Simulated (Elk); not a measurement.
## MnSb: spin-resolved bands and density of states

How do the spin channels of MnSb fill?

Program: Elk 11.2.3 (patched build). Level of theory: PBE; all-electron APW+lo, Dirac cores, scalar-relativistic bands. Results are calculated unless marked as measured.

The database entry behind the starting cell differs from later determinations by our own check (a about 0.5 % long), so it need not match the best structure at ambient conditions.

**1. The starting structure**

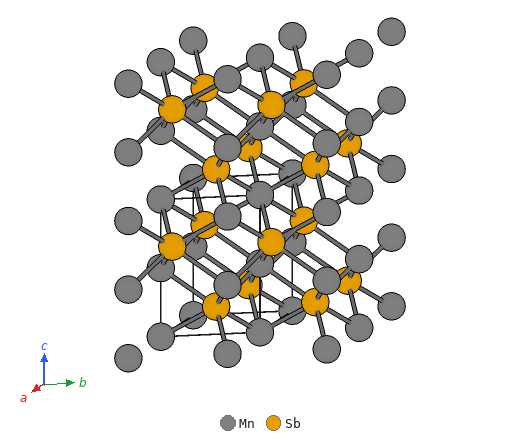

Start, viewed slightly off an axis; manganese grey, antimony orange. 2×2×2 cells are drawn. Bonds to atoms that aren't drawn are left out. Some periodic images of atoms are drawn too.

**2. Ground-state run**

Bands and densities of states are read from a converged potential, so the magnetic state comes first.

This is the lowest of the starts that converged (ferro ++).

Moments are seeded by fields in the spheres (the last three columns under atoms), set against the wanted direction and reduced each loop.

Contents of elk.in:

```
tasks
  0
  33
  73

xctype
  20

rgkmax
  7.0

nempty
  12

swidth
  0.001837

reducebf
  0.5

epsengy
  1e-05

maxscl
  100

lmaxi
  3

spinpol
  .true.

sppath
  './'

avec
  7.84236341720 0.00000000000 0.00000000000
  -3.92118170860 6.79168594499 0.00000000000
  0.00000000000 0.00000000000 10.92261700034

atoms
  2
  'Mn.in'
  2
  0.0000000000 0.0000000000 0.0000000000   0.000000 0.000000 -0.175000
  0.0000000000 0.0000000000 0.5000000000   0.000000 0.000000 -0.175000
  'Sb.in'
  2
  0.3333333333 0.6666666667 0.2500000000   0.000000 0.000000 0.000000
  0.6666666667 0.3333333333 0.7500000000   0.000000 0.000000 0.000000

ngridk
  8 8 8

plot3d
  0 0 0
  1 0 0
  0 1 0
  0 0 1
  21 21 29
```

Run with:

```
$ OMP_NUM_THREADS=4 elk
```

Numbers of over 12 decimals in the logs are rounded to 6 here.

Output:

```text
Warning(gndstate): core states of species 2 leak from the muffin-tin :   0.7877958370E-03

--- INFO.OUT ---
┌─────────────────────────┐
│ Elk code version 11.2.3 │
└─────────────────────────┘

All units are atomic (Hartree, Bohr, etc.)

┌─────────────────────────────────────────────────┐
│ Ground-state run starting from atomic densities │
└─────────────────────────────────────────────────┘

Lattice vectors :
   7.842363417       0.000000000       0.000000000
  -3.921181709       6.791685945       0.000000000
   0.000000000       0.000000000       10.92261700

Species : 1 (Mn)
 parameters loaded from : Mn.in
 name : manganese
 nuclear charge    :   -25.00000000
 electronic charge :    25.00000000
 atomic mass :    100145.9370
 muffin-tin radius :    2.400000000
 number of radial points in muffin-tin :    993
 inner part over the whole radius :   0.9953723401E-02
 number on inner part of muffin-tin    :    700
 approximate nuclear radius :   0.7074591925E-04
 number of mesh points to nuclear radius :    330
 atomic positions (lattice), magnetic fields (Cartesian) :
  1 :   0.00000000  0.00000000  0.00000000    0.00000000  0.00000000 -0.17500000
  2 :   0.00000000  0.00000000  0.50000000    0.00000000  0.00000000 -0.17500000

Species : 2 (Sb)
 parameters loaded from : Sb.in
 name : antimony
 nuclear charge    :   -51.00000000
 electronic charge :    51.00000000
 atomic mass :    221954.9021
 muffin-tin radius :    2.600000000
 number of radial points in muffin-tin :   1193
 inner part over the whole radius :   0.9886087340E-02
 number on inner part of muffin-tin    :    850
 approximate nuclear radius :   0.8886795689E-04
 number of mesh points to nuclear radius :    429
 atomic positions (lattice), magnetic fields (Cartesian) :
  1 :   0.33333333 -0.33333333  0.25000000    0.00000000  0.00000000  0.00000000
  2 :  -0.33333333  0.33333333 -0.25000000    0.00000000  0.00000000  0.00000000

Total number of atoms per unit cell :    4
Total muffin-tin volume :    263.0560249
 ratio of muffin-tin to unit cell volume :   0.4521650477

Spin treatment :
 spin-polarised
 global magnetic field (Cartesian) :    0.000000000       0.000000000       0.000000000
 collinear magnetisation in z-direction

Number of Bravais lattice symmetries :   24
Number of crystal symmetries         :   24
Crystal has inversion symmetry
Real symmetric eigensolver will be used

k-point grid :      8     8     8
k-point offset :    0.000000000       0.000000000       0.000000000
k-point set is reduced with full crystal symmetry group
Total number of k-points :       50

Muffin-tin radius times maximum |G+k| :    7.000000000
 using average radius
Maximum |G+k| for APW functions       :    2.800000000
Maximum (1/2)|G+k|²                   :    3.920000000
Maximum |G| for potential and density :    12.00000000
Constant for pseudocharge density :    8
 order of it for each species :   15  15
 order of it for pair densities of each species (exact exchange by exxq0 0: 15) :    9  11
Radial integration step length :    1

G-vector grid sizes :     30    30    42
Number of G-vectors :    16943

Maximum angular momentum used for
 APW functions            :    8
 outer part of muffin-tin :    6
 inner part of muffin-tin :    3

Number of empty states         :     48
Total number of valence states :    158
Total number of core states    :     92

Third-order local-orbitals added for an l without core states : T
Total number of local-orbitals :     76

Exchange-correlation functional :     20     0     0
 Perdew-Burke-Ernzerhof, Phys. Rev. Lett. 77, 3865 (1996)
 gradient requirement :    1
 generalised gradient approximation (GGA)

Smearing type :    3
 Fermi-Dirac
Smearing width :   0.1837000000E-02
Effective electronic temperature (K) :    580.0787206

Mixing type :    3
 Broyden mixing, J. Phys. A: Math. Gen. 17, L317 (1984)

Kohn-Sham potential initialised from atomic data

┌──────────────────────────────┐
│ Self-consistent loop started │
└──────────────────────────────┘

┌─────────────────┐
│ Loop number : 1 │
└─────────────────┘

Energies :
 Fermi                       :     0.111887
 sum of occupied eigenvalues :     -9214.4725007273
 electron kinetic            :      16032.110683211
 core electron kinetic       :      15497.264324061
 Coulomb                     :     -30870.592866826
 Coulomb potential           :     -24645.251452296
 nuclear-nuclear             :     -1665.7412944903
 electron-nuclear            :     -33804.050948863
 Hartree                     :      4599.1993765278
 Madelung                    :     -18547.967140678
 xc potential                :     -601.07119411504
 xc effective B-field        :    -0.290203
 external B-field            :      0.000000
 exchange                    :     -438.92946656051
 correlation                 :     -7.795929
 electron entropic           :    -0.11969364695344E-02
 total energy                :     -15285.208776377
 (external B-field energy excluded from total)

Density of states at Fermi energy :    104.6679876
 (states/Hartree/unit cell)

Estimated indirect band gap :   0.4657713817E-03
 from k-point 50 to k-point 46
Estimated direct band gap   :   0.2765762171E-02
 at k-point 42

Charges :
 core                        :    92.00000000
 valence                     :    60.00000000
 interstitial                :    6.132379636
 muffin-tins (core leakage)
  species : 1 (Mn)
   atom 1                    :    24.27512408     ( -0.2246776258E-06)
   atom 2                    :    24.27512408     ( -0.2246776258E-06)
  species : 2 (Sb)
   atom 1                    :    48.65868610     (  0.8170622661E-03)
   atom 2                    :    48.65868610     (  0.8170622661E-03)
 total in muffin-tins        :    145.8676204
 total calculated charge     :    151.9972717
 total charge                :    152.0000000
 error                       :   0.2728263137E-02

Moments :
 interstitial                :   0.3059239778E-01
 muffin-tins
  species : 1 (Mn)
   atom 1                    :    2.782280765
   atom 2                    :    2.782280765
  species : 2 (Sb)
   atom 1                    :  -0.9760455769E-01
   atom 2                    :  -0.9760455769E-01
 total in muffin-tins        :    5.369352416
 total moment                :    5.399944813

[... earlier loops left out ...]

┌──────────────────┐
│ Loop number : 19 │
└──────────────────┘

Energies :
 Fermi                       :     0.257204
 sum of occupied eigenvalues :     -9198.3561839926
 electron kinetic            :      16029.229581612
 core electron kinetic       :      15496.674360515
 Coulomb                     :     -30867.592175483
 Coulomb potential           :     -24645.997674012
 nuclear-nuclear             :     -1665.7412944903
 electron-nuclear            :     -33796.750759835
 Hartree                     :      4594.8998788428
 Madelung                    :     -18544.593338477
 xc potential                :     -581.14573546945
 xc effective B-field        :    -0.442356
 external B-field            :      0.000000
 exchange                    :     -438.42753613232
 correlation                 :     -7.781708
 electron entropic           :    -0.65253218380203E-03
 total energy                :     -15284.572490616
 (external B-field energy excluded from total)

Density of states at Fermi energy :    58.89655516
 (states/Hartree/unit cell)

Estimated indirect band gap :   0.8004324147E-03
 from k-point 30 to k-point 1
Estimated direct band gap   :   0.5488187131E-02
 at k-point 37

Charges :
 core                        :    92.00000000
 valence                     :    60.00000000
 interstitial                :    6.451265324
 muffin-tins (core leakage)
  species : 1 (Mn)
   atom 1                    :    23.70195442     ( -0.2246773079E-06)
   atom 2                    :    23.70195442     ( -0.2246773079E-06)
  species : 2 (Sb)
   atom 1                    :    49.07241292     (  0.7877958370E-03)
   atom 2                    :    49.07241292     (  0.7877958370E-03)
 total in muffin-tins        :    145.5487347
 total calculated charge     :    151.9973428
 total charge                :    152.0000000
 error                       :   0.2657219030E-02

Moments :
 interstitial                :   0.1820972538
 muffin-tins
  species : 1 (Mn)
   atom 1                    :    3.422065380
   atom 2                    :    3.422065380
  species : 2 (Sb)
   atom 1                    :  -0.1573261939
   atom 2                    :  -0.1573261939
 total in muffin-tins        :    6.529478373
 total moment                :    6.711575627

┌──────────────────────────────┐
│ Self-consistent loop stopped │
└──────────────────────────────┘

Warning : core states of species 2 leak from the muffin-tin :   0.7877958370E-03

Wrote STATE.OUT
```

It took 4.2 min on 4 threads of Arm Neoverse V1, shared host; peak memory 0.46 GiB.

Spin moment in the muffin-tin sphere by atom:

```tsv
atom	spin moment in the muffin-tin sphere (μB)
Mn1	3.42
Mn2	3.42
Sb3	-0.16
Sb4	-0.16
```

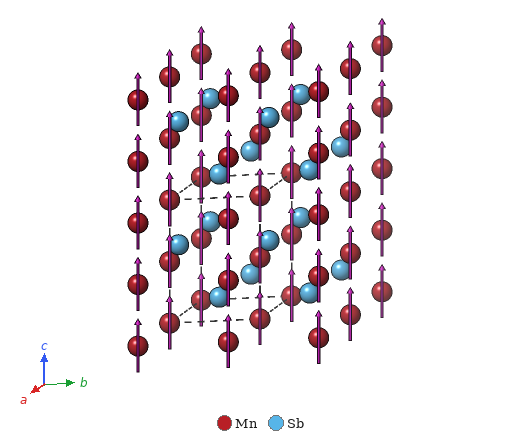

Spin moment in the muffin-tin sphere as arrows, the longest 3.42 μB. Up and down stand for the sign. Arrows give size and sign along the axis of quantisation, drawn up and down the page. 2×2×2 cells are drawn. Some periodic images of atoms are drawn too.

This step gave:

```
density of states at the Fermi level : 2.164 states/eV/cell
moment between the spheres           : 0.1821 μB
magnetization                        : 6.712 μB
final state                          : ferromagnetic
```

**3. Levels along a path and on the mesh**

The potential is kept. Point names follow a standard table for this cell's lattice and can differ from other conventions. The density of states is interpolated from the levels on the mesh (so its value at the Fermi level can differ from the smeared one of the ground-state run), and the bands are solved anew along a path of special points.

Contents of elk.in:

```
tasks
  10
  20
  15

xctype
  20

rgkmax
  7.0

nempty
  12

swidth
  0.001837

reducebf
  0.5

epsengy
  1e-05

maxscl
  100

lmaxi
  3

spinpol
  .true.

sppath
  './'

avec
  7.84236341720 0.00000000000 0.00000000000
  -3.92118170860 6.79168594499 0.00000000000
  0.00000000000 0.00000000000 10.92261700034

atoms
  2
  'Mn.in'
  2
  0.0000000000 0.0000000000 0.0000000000   0.000000 0.000000 -0.000175
  0.0000000000 0.0000000000 0.5000000000   0.000000 0.000000 -0.000175
  'Sb.in'
  2
  0.3333333333 0.6666666667 0.2500000000   0.000000 0.000000 0.000000
  0.6666666667 0.3333333333 0.7500000000   0.000000 0.000000 0.000000

ngridk
  8 8 8

wplot
  300 60 1
  -0.35000 0.25000

plot1d
  7 84
  0.00000000 0.00000000 0.00000000
  0.50000000 0.00000000 0.00000000
  0.33333333 0.33333333 0.00000000
  0.00000000 0.00000000 0.00000000
  0.00000000 0.00000000 0.50000000
  0.50000000 0.00000000 0.50000000
  0.33333333 0.33333333 0.50000000
```

Run with:

```
$ OMP_NUM_THREADS=4 elk
```

Output:

```text
┌─────────────────────────────────┐
│ Elk code version 11.2.3 started │
└─────────────────────────────────┘

Info(readinput): the functional depends on the density's gradient
 muffin-tin radial points multiplied by    2.00000
 (not where nrmtscf is given)

┌───────────────────┐
│ Current task : 10 │
└───────────────────┘

Info(writedos):
 Total density of states written to TDOS.OUT

 Partial density of states written to PDOS_Sss_Aaaaa.OUT
 for all species and atoms

 Spin-quantisation axis :    0.000000000       0.000000000       1.000000000

 Eigenvalues of a random matrix symmetrised with the site
 symmetries in the Yₗₘ basis written to ELMIREP.OUT for all
 species and atoms. Degenerate eigenvalues correspond to
 irreducible representations of each site symmetry group

 Interstitial density of states written to IDOS.OUT

 Fermi energy is at zero in plots

 DOS units are states/Hartree/unit cell

┌───────────────────┐
│ Current task : 20 │
└───────────────────┘

Info(bandstr):
 Band structure plot written to BAND.OUT

 Fermi energy is at zero in plot

 Vertex location lines written to BANDLINES.OUT

┌───────────────────┐
│ Current task : 15 │
└───────────────────┘

Info(writelsj):
 muffin-tin L, S and J expectation values written to LSJ.OUT

┌──────────────────┐
│ Elk code stopped │
└──────────────────┘
```

Wall time 2.1 min (4 threads); peak memory 0.67 GiB.

The electronic bands at the labelled points (eV, zero at the Fermi level; # counts the bands kept):

```tsv
point	#13	#14	#15	#16	#29	#30	#31	#32
Γ	0.45	0.45	2.25	2.25	0.01	0.01	0.31	0.31
M	-1.86	-1.85	-0.87	0.69	-2.14	-2.01	-1.02	0.53
K	-1.85	-0.74	-0.74	0.13	-2.33	-1.98	-0.16	0.65
Γ	0.45	0.45	2.25	2.25	0.01	0.01	0.31	0.31
A	-0.63	1.71	1.71	1.71	-1.62	-1.62	0.54	0.54
L	-2.18	0.11	0.11	1.14	-1.56	-1.56	0.33	0.33
H	-1.74	-1.72	-1.72	3.00	-1.24	-1.24	0.47	0.47
```

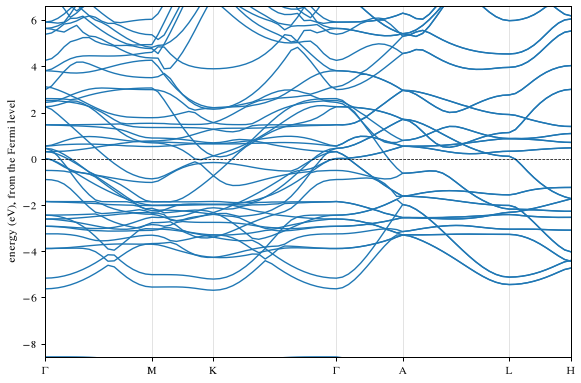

Electronic bands along the path.

The density of states has structure finer than the step of the table below, so its rows give means over 1 eV, whole bins alone (the curve runs from -9.52 to 6.75 eV). Peaks (eV: height): up -3.5: 3.68, -3.0: 6.33, -2.4: 7.46, -2.0: 4.50; down -1.4: 3.22, 0.7: 6.81, 1.5: 4.73, 2.0: 3.27; Mn1 d up -3.0: 2.08, -2.4: 3.20, -2.0: 1.97; Mn1 d down -1.4: 0.617, 0.7: 2.71, 1.5: 2.02, 2.0: 1.16; Sb3 p up -4.8: 0.210, -3.5: 0.272, -3.0: 0.327, 2.4: 0.248.

Density of states against energy, zero at the Fermi level; means over each step; values in states/eV/cell:

```tsv
energy (eV)	up	down	Mn1 d up	Mn1 d down	Sb3 p up	Sb3 p down
-9	1.04	0.989	0.0234	0.0138	0.00302	0.00270
-8	5.0e-4	0	5.0e-6	0	0	0
-7	0	0	0	0	0	0
-6	0.0450	0	0.00235	0	0.00532	0
-5	1.20	0.698	0.0943	0.0150	0.149	0.105
-4	1.86	0.968	0.419	0.0362	0.173	0.153
-3	4.36	1.15	1.50	0.0744	0.200	0.189
-2	3.86	2.01	1.62	0.259	0.0623	0.322
-1	1.45	1.29	0.433	0.284	0.0946	0.144
0	1.05	1.39	0.214	0.513	0.112	0.0192
1	1.04	4.44	0.153	1.79	0.150	0.0506
2	1.01	2.24	0.123	0.824	0.193	0.0884
3	0.272	1.59	0.0222	0.418	0.0342	0.159
4	1.03	0.430	0.0452	0.0722	0.0580	0.0391
5	0.889	1.25	0.0336	0.113	0.0593	0.0571
6	1.39	1.08	0.0425	0.0719	0.0674	0.0558
```

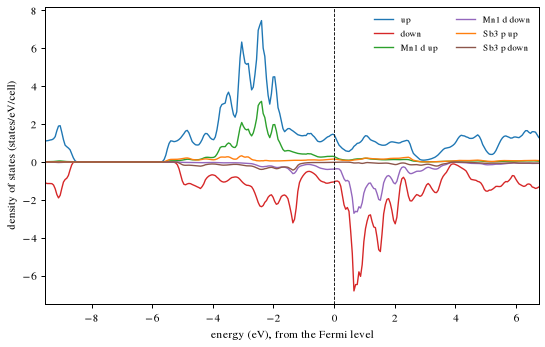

Density of states against energy. Down spins are drawn negative.

**4. What came out**

* state: ferromagnetic
* largest moment: 3.42 μB

What this shows: Right at the Fermi level (the table gives means over its steps) the density of states is 1.4 states/eV a cell for spin up and 1.1 for spin down. Within the window shown, the centres of the Mn1 d states of the two spins lie 3.0 eV apart, a rough measure of the splitting of the spins. The state is the lowest of the starts that converged. These are Kohn–Sham levels without spin–orbit coupling.

[Logs and program files are shortened in this print: banners, set-up blocks, solver, clock and traceback lines can be left out without a mark of their own.]

[Logs are printed without paths, hosts, clocks, repeated set-up lines and the standing remarks that a program may print on its own settings, such as how far it seeks lower states.]

[Hosts, paths, dates, database ids (printed as entryN), source tags and the programs' standing remarks are cut or masked in the printed files.]

[Where a cell is said to come from a database of computed structures, the database is the Materials Project.]
